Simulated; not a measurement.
# Si₃BH₇: one molecule under many settings

How do the results and run time of Si₃BH₇ respond when the settings are drawn wide?

The runs use an electronic-structure code, Gaussian basis; the settings change from run to run.

## 1. The molecule

An earlier PBE0-D4 in a triple-zeta def2 set relaxation fixed the geometry.

SMILES `[SiH3][SiH]1B[SiH2]1`, 11 atoms, charge 0, spin multiplicity 1.

Atoms are counted from 1 here; the program's logs count them from 0.

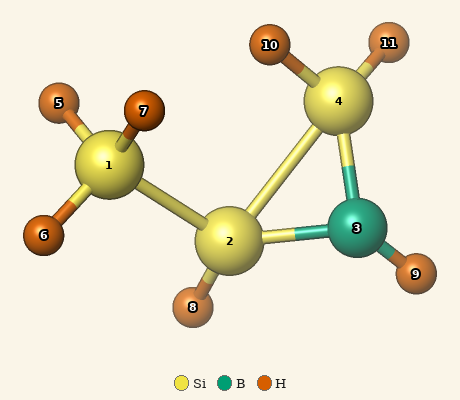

The structure; silicon yellow, boron teal, hydrogen orange; atoms are numbered from 1 in the order of the file.

## 2. r2SCAN/cc-pVDZ

Options: charge +1, multiplicity 2, atoms shaken by 0.15 Å, finite nuclei.

The input, in.yaml:

```yaml
crystal:
  periodic: [false, false, false]
  atoms:
    - {symbol: Si, position_ang: [-0.902821, 1.402087, -0.778980]}
    - {symbol: Si, position_ang: [-0.587637, -0.519970, 0.968982]}
    - {symbol: B, position_ang: [0.979242, -0.730176, 1.369751]}
    - {symbol: Si, position_ang: [1.603536, -1.138487, -0.199991]}
    - {symbol: H, position_ang: [-1.690858, 0.876718, -1.789286]}
    - {symbol: H, position_ang: [-2.169809, 1.921395, 0.021415]}
    - {symbol: H, position_ang: [-0.433945, 2.264559, -0.788362]}
    - {symbol: H, position_ang: [-1.694071, -1.129426, 1.264898]}
    - {symbol: H, position_ang: [1.392728, -1.681054, 2.430271]}
    - {symbol: H, position_ang: [1.404389, 0.106842, -1.124547]}
    - {symbol: H, position_ang: [2.646629, -1.978976, -0.796209]}
basis:
  gaussian: {orbitals: cc-pVDZ, nuclear_model: gaussian}
total_charge: 1
magnetization: {spin_polarized: true, initial_magnetization: 1}
hamiltonian: {xc: {name: r2SCAN}}
output: {forces: true}
```

Started as:

```
dft run in.yaml --threads 2 --pin off --events-out ev --progress --plain --max-ram 4352MiB
```

What it wrote (excerpt; [...] marks lines left out):

```text
Functional definition: r2SCAN
  name "r2SCAN"
  cite "Furness, Kaplan, Ning, Perdew & Sun, J. Phys. Chem. Lett. 11, 8208 (2020) doi:10.1021/acs.jpclett.0c02405"
  cite "Furness, Kaplan, Ning, Perdew & Sun, J. Phys. Chem. Lett. 11, 9248 (2020) doi:10.1021/acs.jpclett.0c03077"
  parent r2scan
[...]
1274 factors; their error is unknown
[...]
mean field -24400.29566592 eV, -896.6943266081 hartree, gradient 1.4e-5 eV, S^2 0.764369; 4 other end points of the search recorded, 0 dependent functions left out
[...]
reference -24400.29568057 eV, -896.6943271466 hartree; 27, 26 occupied and 76, 77 virtual orbitals, 1274 factors
Total energy: -24400.29568057 eV, -896.6943271466 hartree
Atom 0 at    -0.902821     1.402087    -0.778980 Å, force   -16.820211   -25.980335     4.337230 eV/Å
Atom 1 at    -0.587637    -0.519970     0.968982 Å, force    -4.158061     5.013516    -3.745472 eV/Å
Atom 2 at     0.979242    -0.730176     1.369751 Å, force     7.122647    -3.212422     8.064855 eV/Å
Atom 3 at     1.603536    -1.138487    -0.199991 Å, force     2.484675     1.057615    -4.720758 eV/Å
Atom 4 at    -1.690858     0.876718    -1.789286 Å, force    -0.610498    -1.308555    -2.237390 eV/Å
Atom 5 at    -2.169809     1.921395     0.021415 Å, force     0.735109    -0.424348    -0.160524 eV/Å
Atom 6 at    -0.433945     2.264559    -0.788362 Å, force    16.265780    26.938469    -0.712585 eV/Å
Atom 7 at    -1.694071    -1.129426     1.264898 Å, force    -4.629829    -2.540062     0.995186 eV/Å
Atom 8 at     1.392728    -1.681054     2.430271 Å, force    -0.658306     2.288890    -1.963799 eV/Å
Atom 9 at     1.404389     0.106842    -1.124547 Å, force     0.208263    -1.091681     0.106589 eV/Å
Atom 10 at     2.646629    -1.978976    -0.796209 Å, force     0.060429    -0.741087     0.036668 eV/Å
Dipole moment:     0.217309    -0.440724     0.006762 e Å
```

Wall time 12 s (2 threads of Arm Neoverse V2, shared host).

Largest force 31.476 eV/Å, ⟨S²⟩ 0.764.

## 3. SVWN5/6-31G

Options: relativity set to scalar, the search for lower states set to off.

The input, in.yaml:

```yaml
crystal:
  periodic: [false, false, false]
  atoms:
    - {symbol: Si, position_ang: [-1.211070, 1.331049, -0.649155]}
    - {symbol: Si, position_ang: [-0.630712, -0.365948, 0.842228]}
    - {symbol: B, position_ang: [1.086050, -0.774735, 1.526923]}
    - {symbol: Si, position_ang: [1.637544, -0.867012, -0.273369]}
    - {symbol: H, position_ang: [-1.684273, 0.776547, -1.945250]}
    - {symbol: H, position_ang: [-2.326963, 2.111180, -0.045291]}
    - {symbol: H, position_ang: [-0.060352, 2.237955, -0.884901]}
    - {symbol: H, position_ang: [-1.838716, -1.137303, 1.257439]}
    - {symbol: H, position_ang: [1.325027, -1.573073, 2.376126]}
    - {symbol: H, position_ang: [1.429341, 0.214284, -1.267525]}
    - {symbol: H, position_ang: [2.339424, -2.009945, -0.916625]}
basis:
  gaussian: {orbitals: 6-31G}
hamiltonian: {xc: {name: SVWN5}, pseudopotentials: {relativity: scalar}}
scf: {lower_state_search: off}
```

Launched as before.

What it wrote (excerpt; [...] marks lines left out):

```text
Functional definition: SVWN5
  name "SVWN5"
  cite "Dirac, Proc. Camb. Phil. Soc. 26, 376 (1930) doi:10.1017/S0305004100016108"
  cite "Slater, Phys. Rev. 81, 385 (1951) doi:10.1103/PhysRev.81.385"
  cite "Vosko, Wilk & Nusair, Can. J. Phys. 58, 1200 (1980) doi:10.1139/p80-159"
[...]
779 factors; integrals over basis functions are off by at most 2.0e-4 eV
[...]
mean field -24358.30351610 eV, -895.1511435654 hartree, gradient 9.4e-6 eV, S^2 0.000000; 0 other end points of the search recorded, 0 dependent functions left out
reference -24358.30355619 eV, -895.1511450388 hartree; 27, 27 occupied and 35, 35 virtual orbitals, 779 factors
Total energy: -24358.30355619 eV, -895.1511450388 hartree
Relativity: scalar
Checks for a lower state left out: stability, starts, cluster_reference, orbital_swaps, neighbouring_geometries, increment
```

Wall time 0.55 s (2 threads of Arm Neoverse V2, shared host).

## 4. B97M-V/def2-TZVP

This run has high accuracy.

in.yaml: that of step 3 with these lines changed.

```diff
@@ -15,4 +15,5 @@
 basis:
-  gaussian: {orbitals: 6-31G}
-hamiltonian: {xc: {name: SVWN5}, pseudopotentials: {relativity: scalar}}
-scf: {lower_state_search: off}
+  gaussian: {orbitals: def2-TZVP}
+hamiltonian: {xc: {name: B97M-V}}
+accuracy: high
+output: {forces: true}
```

The command is unchanged.

What it wrote (excerpt; [...] marks lines left out):

```text
Functional definition: B97M-V
  name "B97M-V"
  cite "Mardirossian & Head-Gordon, J. Chem. Phys. 142, 074111 (2015) doi:10.1063/1.4907719"
  cite "Becke, J. Chem. Phys. 107, 8554 (1997) doi:10.1063/1.475007"
  cite "Vydrov & Van Voorhis, J. Chem. Phys. 133, 244103 (2010) doi:10.1063/1.3521275"
  # Of w^i u^j: cxij and so on, Table III.
[...]
  gx(w, u) = cx00 + cx01*u + cx02*u^2 + (cx10 + cx11*u)*w
  gss(w, u) = css00 + css02*u^2 + css10*w + (css32*w^3 + css42*w^4)*u^2
  gos(w, u) = cos00 + cos01*u + cos03*u^3 + cos10*w + cos32*w^3*u^2
[...]
      + integral(e_c_pw_mod_opposite_spin*gos(b97_w_opposite, b97_u_opposite)) + vv10(b, c)
3401 factors; integrals over basis functions are off by at most 4.2e-9 eV
[...]
mean field -24416.33126983 eV, -897.2836241825 hartree, gradient 7.0e-8 eV, S^2 0.000000; 0 other end points of the search recorded, 0 dependent functions left out
[...]
Atom 1 at    -0.630712    -0.365948     0.842228 Å, force     0.104874     0.018286    -0.088331 eV/Å
Atom 2 at     1.086050    -0.774735     1.526923 Å, force     0.016058    -0.010104     0.033280 eV/Å
Atom 3 at     1.637544    -0.867012    -0.273369 Å, force    -0.082806     0.012818     0.054052 eV/Å
Atom 4 at    -1.684273     0.776547    -1.945250 Å, force     0.004073     0.030668     0.016739 eV/Å
Atom 5 at    -2.326963     2.111180    -0.045291 Å, force     0.011311    -0.002051    -0.026749 eV/Å
Atom 6 at    -0.060352     2.237955    -0.884901 Å, force    -0.046506    -0.015375    -0.001071 eV/Å
Atom 7 at    -1.838716    -1.137303     1.257439 Å, force    -0.017741     0.008511     0.004421 eV/Å
Atom 8 at     1.325027    -1.573073     2.376126 Å, force    -0.015731     0.022483    -0.055786 eV/Å
Atom 9 at     1.429341     0.214284    -1.267525 Å, force     0.024841    -0.048516     0.014066 eV/Å
Atom 10 at     2.339424    -2.009945    -0.916625 Å, force    -0.001270     0.023382    -0.004626 eV/Å
Dipole moment:    -0.013325     0.019366    -0.123598 e Å
```

It took 80 s on 2 threads of Arm Neoverse V2, shared host; peak memory 1.1 GiB.

Largest force 0.138 eV/Å, dipole 0.60 D.

## 5. B2PLYP/x2c-TZVPPall

in.yaml: that of step 4 with these lines changed.

```diff
@@ -15,5 +15,4 @@
 basis:
-  gaussian: {orbitals: def2-TZVP}
-hamiltonian: {xc: {name: B97M-V}}
-accuracy: high
+  gaussian: {orbitals: x2c-TZVPPall}
+hamiltonian: {xc: {name: B2PLYP}}
 output: {forces: true}
```

Same command.

What it wrote (excerpt; [...] marks lines left out):

```text
Functional definition: B2PLYP
  name "B2PLYP"
  cite "Grimme, J. Chem. Phys. 124, 034108 (2006) doi:10.1063/1.2148954"
  cite "Becke, Phys. Rev. A 38, 3098 (1988) doi:10.1103/PhysRevA.38.3098"
  cite "Lee, Yang & Parr, Phys. Rev. B 37, 785 (1988) doi:10.1103/PhysRevB.37.785"
[...]
1451 factors; integrals over basis functions are off by at most 1.1e-3 eV
[...]
mean field -24456.25599560 eV, -898.7508307926 hartree, gradient 1.4e-6 eV, S^2 0.000000; 0 other end points of the search recorded, 0 dependent functions left out
16 core orbitals not correlated: weight in the atoms' cores, before any rotation towards them, 1.000 or more for the frozen orbitals, at most 0.000 for the correlated occupied ones
reference -24456.25619124 eV, -898.7508379823 hartree; 11, 11 occupied and 228, 228 virtual orbitals, 1451 factors
second order -16.42767422 eV of doubles, -0.00000000 eV of singles
[...]
Atom 1 at    -0.630712    -0.365948     0.842228 Å, force    -0.247491    -0.085016     0.153680 eV/Å
Atom 2 at     1.086050    -0.774735     1.526923 Å, force     0.030450    -0.102374     0.092118 eV/Å
Atom 3 at     1.637544    -0.867012    -0.273369 Å, force     0.233256    -0.053584    -0.223720 eV/Å
Atom 4 at    -1.684273     0.776547    -1.945250 Å, force     0.052362     0.069000     0.139322 eV/Å
Atom 5 at    -2.326963     2.111180    -0.045291 Å, force     0.121700    -0.080962    -0.072030 eV/Å
Atom 6 at    -0.060352     2.237955    -0.884901 Å, force    -0.138995    -0.099701     0.022269 eV/Å
Atom 7 at    -1.838716    -1.137303     1.257439 Å, force     0.114368     0.082305    -0.036840 eV/Å
Atom 8 at     1.325027    -1.573073     2.376126 Å, force    -0.030568     0.098120    -0.117348 eV/Å
Atom 9 at     1.429341     0.214284    -1.267525 Å, force     0.034775    -0.147126     0.113878 eV/Å
Atom 10 at     2.339424    -2.009945    -0.916625 Å, force    -0.068861     0.131300     0.060812 eV/Å
Dipole moment:    -0.040366     0.029025    -0.169274 e Å
```

Run time: 22 s. Hardware: 2 threads of Arm Neoverse V2, shared host; peak memory 0.8 GiB.

Largest force 0.328 eV/Å, dipole 0.85 D.

## 6. wPBEh/def2-mTZVPP

in.yaml: that of step 5 with these lines changed.

```diff
@@ -15,4 +15,4 @@
 basis:
-  gaussian: {orbitals: x2c-TZVPPall}
-hamiltonian: {xc: {name: B2PLYP}}
+  gaussian: {orbitals: def2-mTZVPP}
+hamiltonian: {xc: {name: wPBEh}}
 output: {forces: true}
```

Launched as before.

What it wrote (excerpt; [...] marks lines left out):

```text
Functional definition: wPBEh
  name "wPBEh"
  cite "Heyd, Scuseria & Ernzerhof, J. Chem. Phys. 118, 8207 (2003) doi:10.1063/1.1564060"
  cite "Krukau, Vydrov, Izmaylov & Scuseria, J. Chem. Phys. 125, 224106 (2006) doi:10.1063/1.2404663"
  cite "Heyd & Scuseria, J. Chem. Phys. 120, 7274 (2004) doi:10.1063/1.1668634"
  cite "Ernzerhof & Perdew, J. Chem. Phys. 109, 3313 (1998) doi:10.1063/1.476928"
  cite "Perdew, Burke & Ernzerhof, Phys. Rev. Lett. 77, 3865 (1996) doi:10.1103/PhysRevLett.77.3865"
  parent pbe
[...]
1270 factors; integrals over basis functions are off by at most 9.1e-4 eV
145 factors; integrals over basis functions are off by at most 4.8e-7 eV
[...]
mean field -24411.82993041 eV, -897.1182030101 hartree, gradient 7.0e-5 eV, S^2 0.000000; 0 other end points of the search recorded, 0 dependent functions left out
[...]
Atom 1 at    -0.630712    -0.365948     0.842228 Å, force    -0.104786    -0.023866     0.052385 eV/Å
Atom 2 at     1.086050    -0.774735     1.526923 Å, force     0.030030    -0.007517     0.061383 eV/Å
Atom 3 at     1.637544    -0.867012    -0.273369 Å, force     0.093835    -0.031585    -0.088551 eV/Å
Atom 4 at    -1.684273     0.776547    -1.945250 Å, force     0.004856     0.012538     0.016288 eV/Å
Atom 5 at    -2.326963     2.111180    -0.045291 Å, force     0.011452    -0.005822    -0.013034 eV/Å
Atom 6 at    -0.060352     2.237955    -0.884901 Å, force    -0.018196    -0.007238    -0.000099 eV/Å
Atom 7 at    -1.838716    -1.137303     1.257439 Å, force     0.017648     0.006160    -0.003169 eV/Å
Atom 8 at     1.325027    -1.573073     2.376126 Å, force    -0.003237     0.005430    -0.012555 eV/Å
Atom 9 at     1.429341     0.214284    -1.267525 Å, force     0.013268    -0.021292     0.015317 eV/Å
Atom 10 at     2.339424    -2.009945    -0.916625 Å, force    -0.008752     0.015070     0.008665 eV/Å
Dipole moment:    -0.058508     0.026788    -0.186254 e Å
```

Wall time 3.4 s (2 threads of Arm Neoverse V2, shared host); peak memory 0.3 GiB.

Largest force 0.133 eV/Å, dipole 0.95 D.

(Continued in part 2 of 2.)
